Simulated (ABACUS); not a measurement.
# Band-structure run of GaAs (part 1 of 2)

GaAs (Pmm2, 2 atoms in the cell), computed with Kohn-Sham DFT of a periodic cell, PBE, spin-orbit coupling, PseudoDojo NC FR 0.4 PBE standard, no spin polarisation (ABACUS 3.10.1).

The structure derives from a Materials Project entry. It belongs to a series of runs on one base structure; here: bands on the converged density.

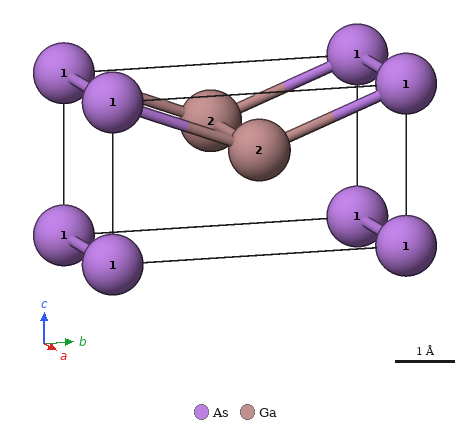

*The structure as given in the input (ball-and-stick view of the cell of the calculation, seen slightly off an axis; atoms are numbered from 1 in the order of the input).*

Input
```
INPUT_PARAMETERS
suffix              GaAs
calculation         nscf
basis_type          lcao
pseudo_dir          ./
orbital_dir         ./
symmetry            -1
dft_functional      pbe
ecutwfc             100.0
pseudo_rcut         7
nspin               4
nbands              48
ks_solver           genelpa
smearing_method     fd
smearing_sigma      0.00367493
scf_thr             1e-07
scf_nmax            100
mixing_type         broyden
mixing_beta         0.4
noncolin            0
lspinorb            1
init_chg            file
out_band            1
```

File STRU
```
ATOMIC_SPECIES
As 74.9216 As.upf
Ga 69.7230 Ga.upf

NUMERICAL_ORBITAL
As_confined-atom_7au_2s2p2d.orb
Ga_confined-atom_8au_2s2p2d.orb

LATTICE_CONSTANT
1.8897261246

LATTICE_VECTORS
2.6750630000 0.0000000000 0.0000000000
0.0000000000 5.2694780000 0.0000000000
0.0000000000 0.0000000000 2.8221000000

ATOMIC_POSITIONS
Direct

As
0.0
1
0.0000000000 0.0000000000 0.0006130000 1 1 1

Ga
0.0
1
0.0000000000 0.5000000000 0.6493870000 1 1 1
```

File KPT
```
K_POINTS
16
Line
0.00000000 0.00000000 0.00000000 10 // G
-0.50000000 0.00000000 0.00000000 10 // X
-0.50000000 0.00000000 -0.50000000 10 // S
0.00000000 0.00000000 -0.50000000 10 // Y
0.00000000 0.00000000 0.00000000 10 // G
0.00000000 -0.50000000 0.00000000 10 // Z
-0.50000000 -0.50000000 0.00000000 10 // U
-0.50000000 -0.50000000 -0.50000000 10 // R
0.00000000 -0.50000000 -0.50000000 10 // T
0.00000000 -0.50000000 0.00000000 1 // Z
0.00000000 0.00000000 -0.50000000 10 // Y
0.00000000 -0.50000000 -0.50000000 1 // T
-0.50000000 -0.50000000 0.00000000 10 // U
-0.50000000 0.00000000 0.00000000 1 // X
-0.50000000 0.00000000 -0.50000000 10 // S
-0.50000000 -0.50000000 -0.50000000 1 // R
```

Launched with:
```bash
OMP_NUM_THREADS=1 mpirun -np 4 abacus > log
```

What the program printed
```
ABACUS v3.10.1

               Atomic-orbital Based Ab-initio Computation at UStc

 ------------------------------------------------------------------------------------

 READING GENERAL INFORMATION
                           global_out_dir = OUT.GaAs/
                           global_in_card = INPUT
                               pseudo_dir = ./
                              orbital_dir = ./
                                    DSIZE = 4
                                    GSIZE = 1

 READING UNITCELL INFORMATION
                                    ntype = 2
                  lattice constant (Bohr) = 1.88973
              lattice constant (Angstrom) = 1

 READING ATOM TYPE 1
                               atom label = As
                      L=0, number of zeta = 2
                      L=1, number of zeta = 2
                      L=2, number of zeta = 2
             number of atom for this type = 1
               magnetization of element 1 = [ 0, 0, 0 ]

 READING ATOM TYPE 2
                               atom label = Ga
                      L=0, number of zeta = 2
                      L=1, number of zeta = 2
                      L=2, number of zeta = 2
             number of atom for this type = 1
               magnetization of element 2 = [ 0, 0, 0 ]

                        TOTAL ATOM NUMBER = 2
DIRECT COORDINATES
    atom                   x                   y                   z     mag                  vx                  vy                  vz
taud_As1            0.0000000000        0.0000000000        0.0006130000  0.0000        0.0000000000        0.0000000000        0.0000000000
taud_Ga1            0.0000000000        0.5000000000        0.6493870000  0.0000        0.0000000000        0.0000000000        0.0000000000

                          Volume (Bohr^3) = 268.454
                             Volume (A^3) = 39.7808

 Lattice vectors: (Cartesian coordinate: in unit of a_0)
             +2.67506                  +0                  +0
                   +0            +5.26948                  +0
                   +0                  +0             +2.8221
 Reciprocal vectors: (Cartesian coordinate: in unit of 2 pi/a_0)
            +0.373823                  -0                  +0
                   -0           +0.189772                  -0
                   +0                  -0           +0.354346
 The esolver type has been set to : ksdft_lcao

                PAO radial cut off (Bohr) = 7

 Read in pseudopotential file is As.upf
                     pseudopotential type = NC
          exchange-correlation functional = PBE
                 nonlocal core correction = 1
                        valence electrons = 15
                                     lmax = 2
                           number of zeta = 5
                     number of projectors = 10
                           L of projector = 0
                           L of projector = 0
                           L of projector = 1
                           L of projector = 1
                           L of projector = 1
                           L of projector = 1
                           L of projector = 2
                           L of projector = 2
                           L of projector = 2
                           L of projector = 2
                PAO radial cut off (Bohr) = 7

 Read in pseudopotential file is Ga.upf
                     pseudopotential type = NC
          exchange-correlation functional = PBE
                 nonlocal core correction = 1
                        valence electrons = 13
                                     lmax = 2
                           number of zeta = 5
                     number of projectors = 10
                           L of projector = 0
                           L of projector = 0
                           L of projector = 1
                           L of projector = 1
                           L of projector = 1
                           L of projector = 1
                           L of projector = 2
                           L of projector = 2
                           L of projector = 2
                           L of projector = 2
     initial pseudo atomic orbital number = 36

 SETUP THE ELECTRONS NUMBER
            electron number of element As = 15
      total electron number of element As = 15
            electron number of element Ga = 13
      total electron number of element Ga = 13
            AUTOSET number of electrons:  = 28
                           occupied bands = 28
                                   NLOCAL = 72
                                   NBANDS = 48
                                   NBANDS = 48
                                   NLOCAL = 72

%%%%%%%%%%%%%%%%%%%%%%%%%%%%%%%%%%%%%%%%%%%%%%%%%%%%%%%%%%%%%%%%%%%%%%%%%%%%%%%%%%%%%%%%%%%%%%%%%%%%%%%%%%
 Warning: the number of valence electrons in pseudopotential > 5 for As: [Ar] 3d10 4s2 4p3
 Warning: the number of valence electrons in pseudopotential > 3 for Ga: [Ar] 3d10 4s2 4p1
 Pseudopotentials with additional electrons can yield (more) accurate outcomes, but may be less efficient.
 If you're confident that your chosen pseudopotential is appropriate, you can safely ignore this warning.
%%%%%%%%%%%%%%%%%%%%%%%%%%%%%%%%%%%%%%%%%%%%%%%%%%%%%%%%%%%%%%%%%%%%%%%%%%%%%%%%%%%%%%%%%%%%%%%%%%%%%%%%%%

 SETUP THE PLANE WAVE BASIS
 energy cutoff for charge/potential (unit:Ry) = 400
            fft grid for charge/potential = [ 36, 64, 36 ]
                        fft grid division = [ 3, 4, 3 ]
        big fft grid for charge/potential = [ 12, 16, 12 ]
                                     nbxx = 576
                                     nrxx = 20736

 SETUP PLANE WAVES FOR CHARGE/POTENTIAL
                    number of plane waves = 36231
                         number of sticks = 1607

 PARALLEL PW FOR CHARGE/POTENTIAL
     PROC   COLUMNS(POT)             PW
        1            402           9058
        2            402           9058
        3            402           9058
        4            401           9057
 --------------- sum -------------------
        4           1607          36231
                            number of |g| = 3268
                                  max |g| = 36.1737
                                  min |g| = 0.0360135

----------- Double Check Mixing Parameters Begin ------------
mixing_type: broyden
mixing_beta: 0.4
mixing_gg0: 1
mixing_gg0_min: 0.1
mixing_beta_mag: 1.6
mixing_gg0_mag: 0
mixing_ndim: 8
----------- Double Check Mixing Parameters End ------------

 SETUP K-POINTS
                                    nspin = 4
                                   nkstot = 124
K-POINTS DIRECT COORDINATES
 KPOINTS    DIRECT_X    DIRECT_Y    DIRECT_Z  WEIGHT
       1  0.00000000  0.00000000  0.00000000  1.0000
       2 -0.05000000  0.00000000  0.00000000  1.0000
       3 -0.10000000  0.00000000  0.00000000  1.0000
       4 -0.15000000  0.00000000  0.00000000  1.0000
       5 -0.20000000  0.00000000  0.00000000  1.0000
       6 -0.25000000  0.00000000  0.00000000  1.0000
       7 -0.30000000  0.00000000  0.00000000  1.0000
       8 -0.35000000  0.00000000  0.00000000  1.0000
       9 -0.40000000  0.00000000  0.00000000  1.0000
      10 -0.45000000  0.00000000  0.00000000  1.0000
      11 -0.50000000  0.00000000  0.00000000  1.0000
      12 -0.50000000  0.00000000 -0.05000000  1.0000
      13 -0.50000000  0.00000000 -0.10000000  1.0000
      14 -0.50000000  0.00000000 -0.15000000  1.0000
      15 -0.50000000  0.00000000 -0.20000000  1.0000
      16 -0.50000000  0.00000000 -0.25000000  1.0000
      17 -0.50000000  0.00000000 -0.30000000  1.0000
      18 -0.50000000  0.00000000 -0.35000000  1.0000
      19 -0.50000000  0.00000000 -0.40000000  1.0000
      20 -0.50000000  0.00000000 -0.45000000  1.0000
      21 -0.50000000  0.00000000 -0.50000000  1.0000
      22 -0.45000000  0.00000000 -0.50000000  1.0000
      23 -0.40000000  0.00000000 -0.50000000  1.0000
      24 -0.35000000  0.00000000 -0.50000000  1.0000
      25 -0.30000000  0.00000000 -0.50000000  1.0000
      26 -0.25000000  0.00000000 -0.50000000  1.0000
      27 -0.20000000  0.00000000 -0.50000000  1.0000
      28 -0.15000000  0.00000000 -0.50000000  1.0000
      29 -0.10000000  0.00000000 -0.50000000  1.0000
      30 -0.05000000  0.00000000 -0.50000000  1.0000
[... 94 further k points ...]

           k-point number in this process = 124
       minimum distributed K point number = 124

[... K-POINTS CARTESIAN COORDINATES: 124 rows ...]

[... K-POINTS DIRECT COORDINATES: 124 rows ...]

 SETUP PLANE WAVES FOR WAVE FUNCTIONS
     energy cutoff for wavefunc (unit:Ry) = 100
              fft grid for wave functions = [ 36, 64, 36 ]
                    number of plane waves = 5925
                         number of sticks = 479

 PARALLEL PW FOR WAVE FUNCTIONS
     PROC   COLUMNS(POT)             PW
        1            120           1482
        2            119           1481
        3            119           1481
        4            121           1481
 --------------- sum -------------------
        4            479           5925

 SET NONLOCAL PSEUDOPOTENTIAL PROJECTORS
 SET NONLOCAL PSEUDOPOTENTIAL PROJECTORS
 max number of nonlocal projetors among all species is 10

 -------------------------------------------
 NONSELF-CONSISTENT
 -------------------------------------------

 SETUP SEARCHING RADIUS FOR PROGRAM TO SEARCH ADJACENT ATOMS
                  longest orb rcut (Bohr) = 8
   longest nonlocal projector rcut (Bohr) = 1.94
                     search radius (Bohr) = 19.9
              searching radius is (Bohr)) = 19.9
         searching radius unit is (Bohr)) = 1.89
                         PeriodicBoundary = 1
                        Radius(unit:lat0) = 10.5
                                   glayer = [ 5, 3, 5 ]
                             glayer_minus = [ 4, 2, 4 ]

Find the coordinate range of the input atom(unit:lat0).
                                  min_tau = [ -10.7, -10.5, -11.3 ]
                                  max_tau = [ 10.7, 13.2, 13.1 ]
                                BoxNumber = [ 9, 5, 9 ]

 SETUP EXTENDED REAL SPACE GRID FOR GRID INTEGRATION
                          real space grid = [ 36, 64, 36 ]
                 big cell numbers in grid = [ 12, 16, 12 ]
             meshcell numbers in big cell = [ 3, 4, 3 ]
                        extended fft grid = [ 19, 13, 19 ]
                dimension of extened grid = [ 51, 43, 51 ]
                            UnitCellTotal = 75
              Atom number in sub-FFT-grid = 2
    Local orbitals number in sub-FFT-grid = 72
                                ParaV.nnr = 75816
                                 init_chg = file
 try to read charge from file
 Read in the charge density: OUT.GaAs//GaAs-CHARGE-DENSITY.restart

 LCAO ALGORITHM --------------- ION=   1  ELEC=   1--------------------------------
[... levels at 124 k points of this process ...]

total magnetism (Bohr mag/cell)	-2.36489e-14	3.20997e-14	-1.58676e-14
       absolute magnetism (Bohr mag/cell) = 1.95367e-13

 Density error is 0.00000000000
----------------------------------------------------------
     Energy           Rydberg                 eV
----------------------------------------------------------
 E_KohnSham     -365.0487698301      -4966.7433175805
 E_KS(sigma->0) -365.0485807888      -4966.7407455415
 E_Harris       -365.0487698301      -4966.7433175805
 E_band         -18.0345756039       -245.3729892244
 E_one_elec     -154.8016465522      -2106.1844528913
 E_Hartree      97.8742969168        1331.6481258124
 E_xc           -89.3040320495       -1215.0436902476
 E_Ewald        -218.8170100627      -2977.1581561760
 E_entropy(-TS) -0.0003780826        -0.0051440779
 E_descf        0.0000000000         0.0000000000
 E_exx          0.0000000000         0.0000000000
 E_Fermi        0.7990642127         10.8718263607
----------------------------------------------------------

 charge density convergence is achieved
 final etot is -4966.7433176 eV
 EFERMI = 10.871826361 eV
```
